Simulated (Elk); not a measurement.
# Fe₂B: density of states by spin

Fe₂B, tetragonal, space group I4/mcm (No. 140), with a = 5.099 Å and c = 4.240 Å. Computed with PBE in Elk (12 × 12 × 12 k-points). Zero is the Fermi level. The minority spin is drawn downwards.

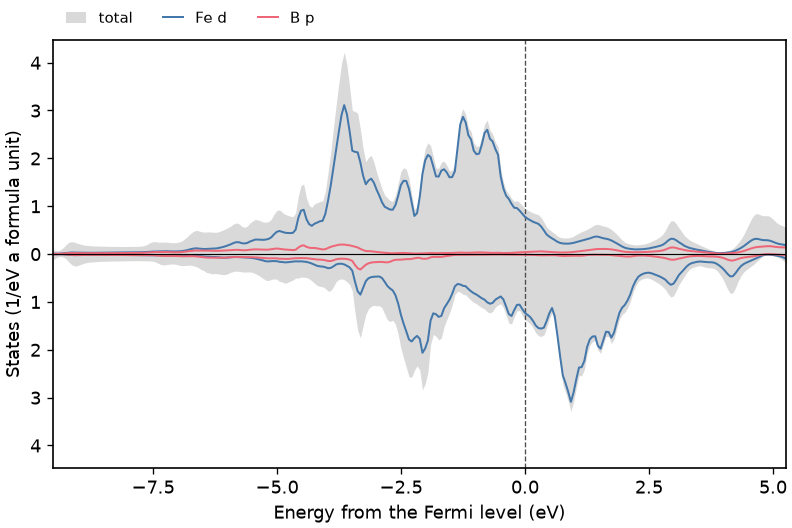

The majority spin holds 3.74 more electrons a formula unit than the minority spin, so the spin moment is 3.74 μB. At the Fermi level the majority spin has 0.95 and the minority spin 1.4 states per eV and formula unit, 1.4 times as many in the minority spin. Centres of the Fe d states: −1.9 eV for the majority spin and −0.2 eV for the minority spin, so exchange splits them by 1.7 eV. Of the few simple magnetic orders tried, parallel moments have the lowest energy. The curves by orbital count only what lies inside spheres round the atoms.

The run (Elk, PBE, LAPW, spin-polarised, Fe2B, 6 atoms, k-mesh 12×12×12) took 8.9 min on 4 threads of Arm Neoverse V2, shared host.
